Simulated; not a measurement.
# V_Zn in ZnS (F-43m), charge 0, part 2 of 2

Aim: the structure, spin and electronic states of V_Zn in ZnS (F-43m) with charge 0. The model is a cell of 54 host atoms with 1 Zn taken out.

Plane-wave PAW DFT, r2SCAN; relaxation and single points of a defect supercell.

So far: The starting structure; Relaxation, r2SCAN.

## 2. Relaxation, r2SCAN (continued)

Level of this step: plane-wave PAW DFT, r2SCAN; relaxation of all atoms of a defect supercell; PAW set soft_1.

Step by step:

```csv
step,energy less that of the first step (eV),largest force component (eV/Å)
1,0.0000,0.7880
2,-0.4701,0.4251
3,-0.6175,0.2821
4,-0.6571,0.1791
5,-0.5844,0.2380
6,-0.6676,0.0858
7,-0.6700,0.0054
8,-0.6700,0.0054
```

Relaxation step 5 was tried and not accepted.

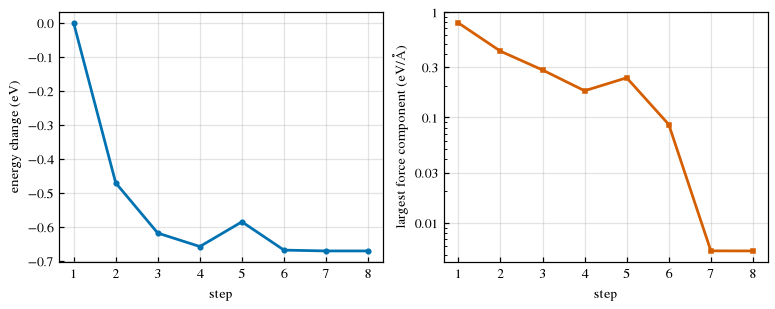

Energy and largest force along the relaxation.

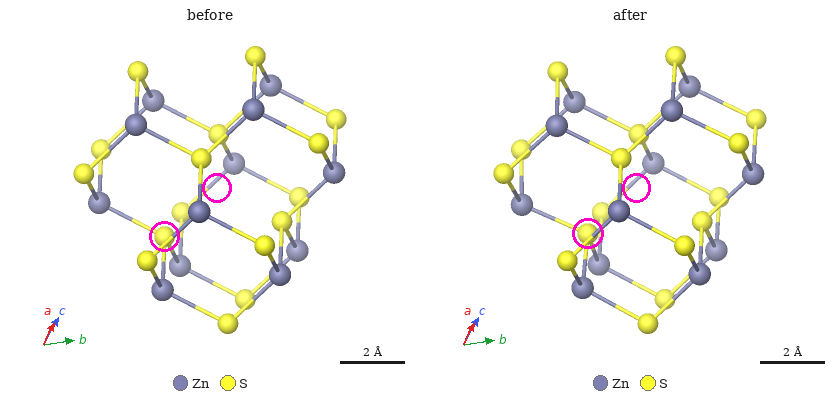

Before and after: the atoms that start within 5 Å of the centre. S22, which moves most, is ringed if it is among them. A ring with no atom in it marks the empty centre.

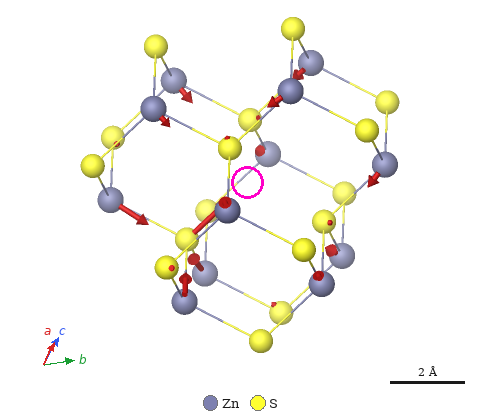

Displacements in the relaxation from the typed sites near the centre, exaggerated, the mean shift taken out; the longest in the cell stands for 0.14 Å. A ring marks the centre wherever it is empty.

The atoms that moved most (Å, from the sites as typed, ahead of the random displacement, the mean shift of all atoms taken out):

```csv
atom,dx,dy,dz,length
S22,0.082,0.082,0.083,0.143
Zn45,0.063,0.051,-0.067,0.105
Zn41,0.050,-0.067,0.063,0.105
Zn29,-0.067,0.063,0.050,0.105
Zn35,-0.047,0.029,0.016,0.058
Zn37,0.015,-0.047,0.029,0.057
Zn9,0.029,0.016,-0.047,0.057
Zn43,-0.024,-0.032,-0.038,0.055
```

The largest force component ends at 0.0054 eV/Å, within the tolerance of 0.02 eV/Å. The energy fell by 0.67 eV, counted from the randomly displaced start.

The atoms nearest to the centre after the run:

```
atom  distance (Å)
 S22         2.188
 S24         2.337
 S28         2.343
 S40         2.344
Zn29         3.727
Zn41         3.727
Zn45         3.731
Zn37         3.754
Zn35         3.757
 Zn9         3.762
Zn25         3.771
Zn43         3.772
 Zn5         3.776
Zn11         3.777
Zn52         3.777
Zn50         3.779
```

## 3. Single point

The relaxed structure is kept and the sampling changed to a 2×2×2 shifted mesh. This run also reports how far each state near the gap is spread.

The sampling is now a 2×2×2 shifted mesh.

The input, q0.point/input.yaml:

```yaml
crystal:
  checkpoint: "../q0.relax.run"
  host: checkpoint
basis:
  ecutwfc: 500
  xc_grid: 2
hamiltonian:
  xc: r2scan
  pseudopotentials: { kind: paw, paw: { folder: soft_1 } }
kpoints:
  mp_grid: { grid: [2, 2, 2], shift: [0.5, 0.5, 0.5] }
scf:
  occupations: { method: fermi_dirac, width: 0.01 }
  max_iter: 100
output:
  forces: true
  eigenvalues: true
  charged_corrections:
    epsilon: 6.09
    static_epsilon: 9.21
    defect_position: [0.666667, 0.333333, 0.666667]
  eigenstates: { localisation: true }
  populations: true
  band_densities: [{ bands: [v1, v1] }, { bands: [c1, c1] }]
  write_density: true
  write_potential: true
  volumetric_format: npy
  elf: true
checkpoint:
  read: "../q0.relax.run"
  write: "../q0.point.run"
  compress: false
  write_wavefunctions: false
  write_every: 100000
```

Launch:

```console
dft run input.yaml --threads 4 --pin off --max-ram 15073MiB --backend cpu --events-out ev --progress --plain --runs-dir out
```

Numbers of over 12 decimals in the logs are rounded to 6 here.

What it wrote:

```text
[...]
crystal.checkpoint: the structure is that of <dir>, a `relax` run, at its step 8: its result, under r2scan at a charge of 0 e; 53 atoms read, 0 with a starting moment; crystal.structure_sha256 for this input is
[...]
Crystal: 53 atoms, lattice volume = 1057.178 Å³
Basis set: ecut = 500 eV, 26813 PW (Γ), exchange–correlation on 180×180×180 points (8 copies of the dense FFT grid, shifted against one another)
Bands: 290, of which v1, the nominal top of the filled ones, is band 237 counted from 1 (236 counted from 0)
Symmetry: 1 space group operations
[...]
k-points: 4 of 8 (time reversal used)
[...]
Stability of the state it starts from, as read at its close in the unpolarized treatment: not read negative (Ritz values of 1 − χ₀K, real part plus size of imaginary part, from 7.9 to 222, by its mixing steps under no symmetry)
[...]
SCF iter  22: F=-110972.865511 eV  HF=-110972.865511 eV  |F-HF|=6.33e-8  |Δ(HF+E_count)|=   8.12e-9  Δρ=1.40e-6  dr2=6.84e-8  dr2_τ=1.70e-10  ethr=2.11e-11  ⟨swp⟩=9.0  Hψ=7667  notcnv=0
SCF 1 converged in 22 iterations: F = -110972.865511 eV  dr2 = 6.84e-8
[...]
SCF converged after 22 iterations
Free energy (F): -110972.865511 eV
[...]
Internal energy: -110972.850585 eV  (E = F + TS)
E sigma→0 (E₀):  -110972.858048 eV
Entropy (-TS):   -0.014926 eV (-0.282 meV/atom)
Fermi energy:    5.246247 eV
[...]
--- Forces (eV/Å), atoms counted from 1 ---
  atom   1  Zn     0.01847909     0.01859070     0.01118318
  atom   2  S     -0.01821579    -0.00015597    -0.01496353
  [... 6 atoms left out ...]
  atom   9  Zn     0.01733517    -0.01126256     0.03792190
  [... 12 atoms left out ...]
  atom  22  S     -0.03153405    -0.03166292    -0.03438648
  [... 1 atom left out ...]
  atom  24  S     -0.04991226    -0.03360884     0.03683959
  [... 3 atoms left out ...]
  atom  28  S     -0.03478215     0.03647883    -0.04981865
  atom  29  Zn     0.08868742    -0.00359074     0.01414333
  [... 5 atoms left out ...]
  atom  35  Zn     0.03865356     0.01711585    -0.01048417
  [... 1 atom left out ...]
  atom  37  Zn    -0.00882596     0.03860627     0.01781200
  [... 2 atoms left out ...]
  atom  40  S      0.03703811    -0.04980916    -0.03554741
  atom  41  Zn     0.01313209     0.08874145    -0.00297949
  [... 3 atoms left out ...]
  atom  45  Zn    -0.00428932     0.01225272     0.09048660
  [... 8 atoms left out ...]
  max |Σ_I F_I| component: 4.76e-4 eV/Å
--- Band table (eV) ---
[...]
[... further k-points left out ...]
--- Löwdin populations: 53 sites ---
  site symbol       q [e]
     0     Zn     10.6756
     1      S      7.0796
  [... 6 atoms left out ...]
     8     Zn     10.6717
  [... 12 atoms left out ...]
    21      S      7.0153
  [... 1 atom left out ...]
    23      S      6.9729
  [... 3 atoms left out ...]
    27      S      6.9729
    28     Zn     10.6794
  [... 5 atoms left out ...]
    34     Zn     10.6717
  [... 1 atom left out ...]
    36     Zn     10.6717
  [... 2 atoms left out ...]
    39      S      6.9728
    40     Zn     10.6794
  [... 3 atoms left out ...]
    44     Zn     10.6794
  [... 8 atoms left out ...]
  spilling = 0.010511 (of n_electrons = 474.000000)
--- Band densities, each state counted as filled ---
  window                                       electrons  max residual (eV)  cut levels
  bands: [v1, v1]                               2.000000             4.7e-5           0
  bands: [c1, c1]                               2.000000             4.7e-5           0
```

Run time: 4.6 min. Hardware: 4 threads of Arm Neoverse V2, shared host; peak memory 7 GiB.

The column dr2 measures how far the density is from self-consistency, as an energy; F and HF (Harris–Foulkes) agree once it is small.

Under r2SCAN at a 2×2×2 shifted mesh the largest force component on this structure is 0.09 eV/Å.

From eigenstates.tsv, first k-point; energies on the run's zero. The participation number counts the atoms that a state is spread over, of 53; bands count from 0.

```
spin  band  energy (eV)  occupation  participation  largest share on  share
both   230        4.682        2.00           34.9               S47   0.06
both   231        4.787        2.00           31.5               S22   0.08
both   232        4.787        2.00           31.5               S22   0.08
both   233        5.004        2.00           25.5               S24   0.09
both   234        5.007        2.00           25.5               S40   0.09
both   235        5.068        2.00            5.7               S22   0.39
both   236        5.360        0.00           22.6               S24   0.10
both   237        5.361        0.00           22.5               S28   0.10
both   238        8.537        0.00           51.0               Zn1   0.03
both   239        9.252        0.00           47.6               Zn3   0.03
both   240        9.428        0.00           42.0              Zn21   0.06
```

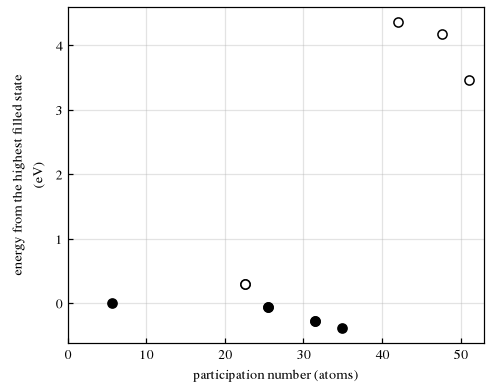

States next to the filling edge at the first k-point: energy against spread. Filled marks are occupied, open marks empty.

Löwdin populations of the atoms near the centre, and their excess over far atoms of the same element, which can also hold differences between inequivalent host sites (the log counts sites from 0):

```
atom  distance from the centre (Å)  electrons  excess
 S22                          2.19      7.015  -0.089
 S24                          2.34      6.973  -0.132
 S28                          2.34      6.973  -0.132
 S40                          2.34      6.973  -0.132
Zn29                          3.73     10.679   0.005
Zn41                          3.73     10.679   0.005
Zn45                          3.73     10.679   0.005
Zn37                          3.75     10.672  -0.003
```

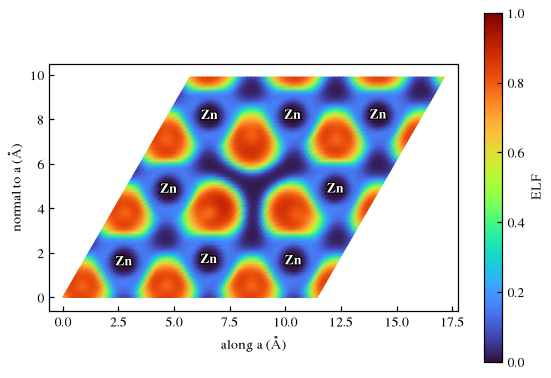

ELF in the ac plane at fractional y = 0.333, through the centre, with atoms of Zn within 0.45 Å of it. It is the smooth field of the valence electrons, not physical close to the nuclei.

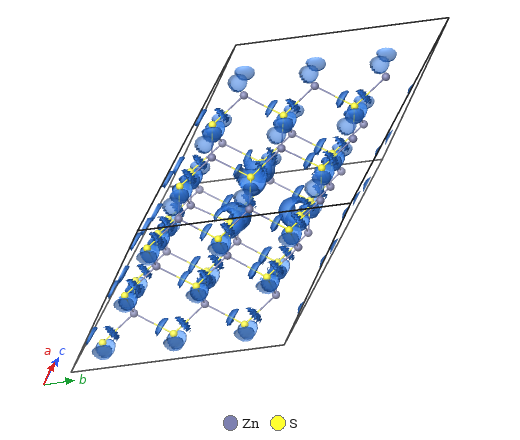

Surface of ELF = 0.85.

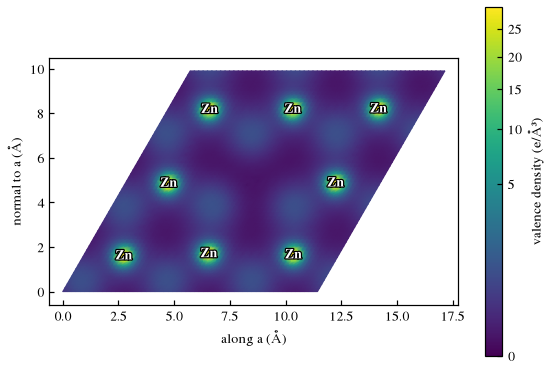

Valence density in the ac plane at fractional y = 0.333, through the centre, with atoms of Zn within 0.45 Å of it. It is the smooth field of the valence electrons, not physical close to the nuclei. The colour scale is stretched toward low values.

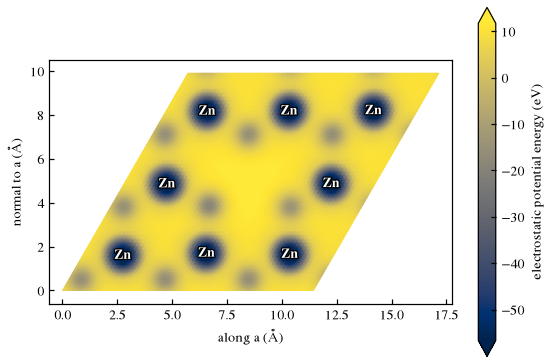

Electrostatic potential energy in the ac plane at fractional y = 0.333, through the centre, with atoms of Zn within 0.45 Å of it. With pseudopotentials it is smooth inside the atoms' cores, unlike the true potential.

From the caveats of place-levels on the r2SCAN run of this state at a 2×2×2 shifted mesh, each cut to its opening words:

- charge 0: its alignment with the host at atomic sites is doubtful: the mean over the far sites moves by -0.0848 eV from their farther parts to their nearer, more than [...]

## 4. Summary of results

```yaml
charge: 0
total_moment: none, the run has no spin polarisation
energy_over_the_lowest_state_of_this_charge_uncorrected: 0.04 eV
energy_gained_in_the_first_finished_relaxation_of_this_state_as_set_up: 0.67 eV, from the randomly displaced start
largest_displacement_from_the_ideal_sites: 0.14 Å
atoms_nearest_to_the_centre: S 2.19, S 2.34, S 2.34, S 2.34, Zn 3.73, Zn 3.73, Zn 3.73, Zn 3.75, Zn 3.76, Zn 3.76, Zn 3.77, Zn 3.77, Zn 3.78, Zn 3.78 Å
states_at_the_filling_edge: filled in part
```

In words: At charge 0 the cell relaxes by 0.67 eV from its start (a figure that depends in part on that start) in its first finished relaxation; after the last one (r2SCAN) atoms stand up to 0.14 Å from the ideal sites. place-levels (r2SCAN) holds charge 0 at 2 μB (lowest) and 0 μB (0.04 eV over the lowest), and puts (+1/0) at 0.00 eV (with band filling) and (0/−1) at 0.23 eV above the valence top, with a gap of 2.70 eV. Another run of this charge, with another spin or start, lies 0.04 eV lower under r2SCAN at a 2×2×2 shifted mesh, a margin that sampling or further relaxation can turn. The energy fell by 0.670 eV from the randomly displaced start; against the sites as typed, S22 ends farthest off, by 0.14 Å, once the mean shift is taken out. Under r2SCAN at a 2×2×2 shifted mesh, some levels at the filling edge are filled in part, under a smearing of 0.01 eV. What this leaves open: r2SCAN makes the gap too small and tends to spread out bound carriers.

[Logs are printed without paths, hosts, clocks, repeated set-up lines and the standing remarks that a program may print on its own settings, such as how far it seeks lower states.]

[Hosts, paths, dates, database ids (printed as entryN), source tags and the programs' standing remarks are cut or masked in the printed files.]

[A defect's name tells the site on which it was built; relaxed atoms can leave that site.]

[For some hosts the program warned that the k-mesh of the response run may be too coarse for force constants and the static dielectric constant; such warnings are not shown here.]
